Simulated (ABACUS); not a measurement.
**Band-structure run, with input and output: MoS2 (part 1 of 2)**

MoS2 (P-3m1, 3 atoms in the cell), computed with Kohn-Sham DFT of a periodic cell, B86bPBE, SSSP 1.3 efficiency PBE, no spin polarisation (ABACUS 3.10.1).

The structure derives from a Materials Project entry.

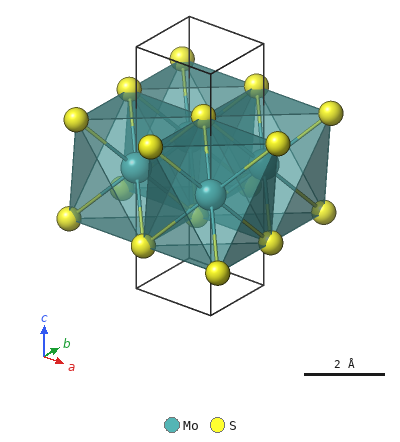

Figure 1. The input geometry (polyhedral view of the cell of the calculation, seen slightly off an axis; polyhedra are completed across the faces of the cell).

## The input
```
INPUT_PARAMETERS
suffix              MoS2
calculation         scf
basis_type          pw
pseudo_dir          ./
symmetry            1
dft_functional      GGA_X_B86_MGC+GGA_C_PBE
ecutwfc             55
pseudo_rcut         10
nspin               1
nbands              23
ks_solver           dav
smearing_method     fd
smearing_sigma      0.00367493
scf_thr             1e-08
scf_nmax            100
mixing_type         broyden
mixing_beta         0.7
cal_force           1
cal_stress          1
ecutrho             440
out_chg             1
kpar                4
```

## File STRU
```
ATOMIC_SPECIES
Mo 95.9500 Mo_ONCV_PBE-1.0.oncvpsp.upf
S 32.0600 s_pbe_v1.4.uspp.F.UPF

LATTICE_CONSTANT
1.8897261246

LATTICE_VECTORS
3.2274645616 0.0000000000 0.0000000000
-1.6137322808 2.7950663001 0.0000000000
0.0000000000 0.0000000000 6.3124734200

ATOMIC_POSITIONS
Direct

Mo
0.0
1
0.0000000000 0.0000000000 0.5000000000 1 1 1

S
0.0
2
0.6666666667 0.3333333333 0.7446806800 1 1 1
0.3333333333 0.6666666667 0.2553193200 1 1 1
```

## File KPT
```
K_POINTS
0
Gamma
7 7 3 0 0 0
```

Run as:
```bash
OMP_NUM_THREADS=1 mpirun -np 4 abacus > log
```

## What the program printed
```
ABACUS v3.10.1

               Atomic-orbital Based Ab-initio Computation at UStc

 ------------------------------------------------------------------------------------

 READING GENERAL INFORMATION
                           global_out_dir = OUT.MoS2/
                           global_in_card = INPUT
                               pseudo_dir = ./
                              orbital_dir =
                                    DSIZE = 4
                                    GSIZE = 1

 READING UNITCELL INFORMATION
                                    ntype = 2
                  lattice constant (Bohr) = 1.88973
              lattice constant (Angstrom) = 1

 READING ATOM TYPE 1
                               atom label = Mo
                      L=0, number of zeta = 1
                      L=1, number of zeta = 1
                      L=2, number of zeta = 1
             number of atom for this type = 1

 READING ATOM TYPE 2
                               atom label = S
                      L=0, number of zeta = 1
                      L=1, number of zeta = 1
                      L=2, number of zeta = 1
             number of atom for this type = 2

                        TOTAL ATOM NUMBER = 3
DIRECT COORDINATES
    atom                   x                   y                   z     mag                  vx                  vy                  vz
taud_Mo1            0.0000000000        0.0000000000        0.5000000000  0.0000        0.0000000000        0.0000000000        0.0000000000
taud_S1            0.6666666667        0.3333333333        0.7446806800  0.0000        0.0000000000        0.0000000000        0.0000000000
taud_S2            0.3333333333        0.6666666667        0.2553193200  0.0000        0.0000000000        0.0000000000        0.0000000000

                          Volume (Bohr^3) = 384.282
                             Volume (A^3) = 56.9446

 Lattice vectors: (Cartesian coordinate: in unit of a_0)
             +3.22746                  +0                  +0
             -1.61373            +2.79507                  +0
                   +0                  +0            +6.31247
 Reciprocal vectors: (Cartesian coordinate: in unit of 2 pi/a_0)
            +0.309841           +0.178887                  -0
                   -0           +0.357773                  -0
                   +0                  -0           +0.158417
 The esolver type has been set to : ksdft_pw

                PAO radial cut off (Bohr) = 10

 Read in pseudopotential file is Mo_ONCV_PBE-1.0.oncvpsp.upf
                     pseudopotential type = NC
          exchange-correlation functional = PBE
                 nonlocal core correction = 0
                        valence electrons = 14
                                     lmax = 2
                           number of zeta = 4
                     number of projectors = 6
                           L of projector = 0
                           L of projector = 0
                           L of projector = 1
                           L of projector = 1
                           L of projector = 2
                           L of projector = 2
 XC functional updated to : GGA_X_B86_MGC+GGA_C_PBE
          exchange-correlation functional = GGA_X_B86_MGC+GGA_C_PBE
                PAO radial cut off (Bohr) = 10

 Read in pseudopotential file is s_pbe_v1.4.uspp.F.UPF
                     pseudopotential type = US
          exchange-correlation functional = PBE
                 nonlocal core correction = 1
                        valence electrons = 6
                                     lmax = 2
                           number of zeta = 2
                     number of projectors = 6
                           L of projector = 0
                           L of projector = 0
                           L of projector = 1
                           L of projector = 1
                           L of projector = 2
                           L of projector = 2
 XC functional updated to : GGA_X_B86_MGC+GGA_C_PBE
          exchange-correlation functional = GGA_X_B86_MGC+GGA_C_PBE
     initial pseudo atomic orbital number = 18

 SETUP THE ELECTRONS NUMBER
            electron number of element Mo = 14
      total electron number of element Mo = 14
             electron number of element S = 6
       total electron number of element S = 12
            AUTOSET number of electrons:  = 26
                           occupied bands = 13
                                   NBANDS = 23
                                   NLOCAL = 27

%%%%%%%%%%%%%%%%%%%%%%%%%%%%%%%%%%%%%%%%%%%%%%%%%%%%%%%%%%%%%%%%%%%%%%%%%%%%%%%%%%%%%%%%%%%%%%%%%%%%%%%%%%
 Warning: the number of valence electrons in pseudopotential > 6 for Mo: [Kr] 4d5 5s1
 Pseudopotentials with additional electrons can yield (more) accurate outcomes, but may be less efficient.
 If you're confident that your chosen pseudopotential is appropriate, you can safely ignore this warning.
%%%%%%%%%%%%%%%%%%%%%%%%%%%%%%%%%%%%%%%%%%%%%%%%%%%%%%%%%%%%%%%%%%%%%%%%%%%%%%%%%%%%%%%%%%%%%%%%%%%%%%%%%%

 SETUP THE PLANE WAVE BASIS
 energy cutoff for charge/potential (unit:Ry) = 220
            fft grid for charge/potential = [ 30, 30, 60 ]
                        fft grid division = [ 1, 1, 1 ]
        big fft grid for charge/potential = [ 45, 45, 80 ]
                                     nbxx = 162000
                                     nrxx = 54000

 SETUP PLANE WAVES FOR CHARGE/POTENTIAL
                    number of plane waves = 21195
                         number of sticks = 559

 PARALLEL PW FOR CHARGE/POTENTIAL
     PROC   COLUMNS(POT)             PW
        1            559          21195
 --------------- sum -------------------
        1            559          21195
                            number of |g| = 1081
                                  max |g| = 19.895
                                  min |g| = 0

 energy cutoff for dense charge/potential (unit:Ry) = 440
      fft grid for dense charge/potential = [ 45, 45, 80 ]
                                     nrxx = 162000

 SETUP PLANE WAVES FOR dense CHARGE/POTENTIAL
                    number of plane waves = 59869
                         number of sticks = 1135

 PARALLEL PW FOR dense CHARGE/POTENTIAL
     PROC   COLUMNS(POT)             PW
        1           1135          59869
 --------------- sum -------------------
        1           1135          59869
                            number of |g| = 2738
                                  max |g| = 39.7784
                                  min |g| = 0

----------- Double Check Mixing Parameters Begin ------------
mixing_type: broyden
mixing_beta: 0.7
mixing_gg0: 1
mixing_gg0_min: 0.1
mixing_ndim: 8
----------- Double Check Mixing Parameters End ------------

 LATTICE VECTORS: (CARTESIAN COORDINATE: IN UNIT OF A0)
             +3.22746                  +0                  +0
             -1.61373            +2.79507                  +0
                   +0                  +0            +6.31247
                       right hand lattice = 1
                                   NORM_A = 3.22746
                                   NORM_B = 3.22746
                                   NORM_C = 6.31247
                           ALPHA (DEGREE) = 90
                           BETA  (DEGREE) = 90
                           GAMMA (DEGREE) = 120

 The lattice vectors have been changed (STRU_SIMPLE.cif)

(for optimal symmetric configuration:)
                             BRAVAIS TYPE = 4
                     BRAVAIS LATTICE NAME = 04. Hexagonal cell
                                    ibrav = 4
                                    IBRAV = 4
                                  BRAVAIS = HEXAGONAL CELL
                       LATTICE CONSTANT A = 3.22746
                                C/A RATIO = 1.95586
Original cell was already a primitive cell.
                        ROTATION MATRICES = 24
              PURE POINT GROUP OPERATIONS = 12
                   SPACE GROUP OPERATIONS = 12
                                       C2 = 3
                                       C3 = 2
                                       C4 = 0
                                       C6 = 0
                                       S1 = 3
                                       S3 = 0
                                       S4 = 0
                                       S6 = 2
                              POINT GROUP = D_3d
                                       C2 = 3
                                       C3 = 2
                                       C4 = 0
                                       C6 = 0
                                       S1 = 3
                                       S3 = 0
                                       S4 = 0
                                       S6 = 2
               POINT GROUP IN SPACE GROUP = D_3d

 SETUP K-POINTS
                                    nspin = 1
                   Input type of k points = Monkhorst-Pack(Gamma)
                                   nkstot = 147
                       right hand lattice = 1
(for reciprocal lattice: )
                             BRAVAIS TYPE = 4
                     BRAVAIS LATTICE NAME = 04. Hexagonal cell
                                    ibrav = 4
                       right hand lattice = 1
(for k-lattice: )
                             BRAVAIS TYPE = 4
                     BRAVAIS LATTICE NAME = 04. Hexagonal cell
                                    ibrav = 4
                       right hand lattice = 1
                        ROTATION MATRICES = 24
                               nkstot_ibz = 20
K-POINTS REDUCTION ACCORDING TO SYMMETRY
     IBZ    DIRECT_X    DIRECT_Y    DIRECT_Z  WEIGHT  ibz2bz
       1  0.00000000  0.00000000  0.00000000  0.0068       0
       2 -0.14285714  0.14285714  0.00000000  0.0408       1
       3 -0.28571429  0.28571429  0.00000000  0.0408       2
       4 -0.42857143  0.42857143  0.00000000  0.0408       3
       5 -0.14285714  0.28571429  0.00000000  0.0408       8
       6 -0.28571429  0.42857143  0.00000000  0.0816       9
       7  0.42857143  0.42857143  0.00000000  0.0408      10
       8  0.42857143  0.28571429  0.00000000  0.0408      16
       9  0.00000000  0.00000000  0.33333333  0.0136      49
      10 -0.14285714  0.14285714  0.33333333  0.0408      50
      11 -0.28571429  0.28571429  0.33333333  0.0408      51
      12 -0.42857143  0.42857143  0.33333333  0.0408      52
      13  0.42857143 -0.42857143  0.33333333  0.0408      53
      14  0.28571429 -0.28571429  0.33333333  0.0408      54
      15  0.14285714 -0.14285714  0.33333333  0.0408      55
      16 -0.14285714  0.28571429  0.33333333  0.0816      57
      17 -0.28571429  0.42857143  0.33333333  0.0816      58
      18  0.42857143  0.42857143  0.33333333  0.0816      59
      19  0.42857143 -0.28571429  0.33333333  0.0816      60
      20  0.42857143  0.28571429  0.33333333  0.0816      65

                               nkstot now = 20
[... K-POINTS DIRECT COORDINATES: 20 rows ...]

           k-point number in this process = 5
       minimum distributed K point number = 5
[... stars of the k points ...]

[... K-POINTS CARTESIAN COORDINATES: 5 rows ...]

[... K-POINTS DIRECT COORDINATES: 5 rows ...]

 SETUP PLANE WAVES FOR WAVE FUNCTIONS
     energy cutoff for wavefunc (unit:Ry) = 55
              fft grid for wave functions = [ 30, 30, 60 ]
                    number of plane waves = 3253
                         number of sticks = 163

 PARALLEL PW FOR WAVE FUNCTIONS
     PROC   COLUMNS(POT)             PW
        1            163           3253
 --------------- sum -------------------
        1            163           3253

 SETUP NONLOCAL PSEUDOPOTENTIALS IN PLANE WAVE BASIS
 Mo non-local projectors:
 projector 1 L=0
 projector 2 L=0
 projector 3 L=1
 projector 4 L=1
 projector 5 L=2
 projector 6 L=2
 S non-local projectors:
 projector 1 L=0
 projector 2 L=0
 projector 3 L=1
 projector 4 L=1
 projector 5 L=2
 projector 6 L=2
      TOTAL NUMBER OF NONLOCAL PROJECTORS = 54

 Init Non-Local PseudoPotential table :
 Init Non-Local-Pseudopotential done.

                                     npwx = 2646

 Make real space PAO into reciprocal space.
       max mesh points in Pseudopotential = 1001
     dq(describe PAO in reciprocal space) = 0.01
                                    max q = 894

 number of pseudo atomic orbitals for Mo is 4
WARNING: norm of atomic wavefunction # 3 of atomic type Mo is 0.999764, renormalized
WARNING: norm of atomic wavefunction # 4 of atomic type Mo is 0.999994, renormalized

 number of pseudo atomic orbitals for S is 2
WARNING: norm of atomic wavefunction # 2 of atomic type S is 0.999995, renormalized

 -------------------------------------------
 SELF-CONSISTENT
 -------------------------------------------
                                 init_chg = atomic

 PW ALGORITHM --------------- ION=   1  ELEC=   1--------------------------------

 Notice: Threshold on eigenvalues was too large.
 hsover_error=0.26 > DRHO=0.0877996
 Origin diag ethr = 0.01
 New diag ethr = 0.000337691

 Density error is 0.0882483036193
                          Error Threshold = 0.000337690684926
----------------------------------------------------------
     Energy           Rydberg                 eV
----------------------------------------------------------
 E_KohnSham     -185.5827150128      -2524.9823744844
 E_Harris       -184.2094662350      -2506.2983663344
 E_Fermi        0.7337526114         9.9832164380
----------------------------------------------------------

 PW ALGORITHM --------------- ION=   1  ELEC=   2--------------------------------
```
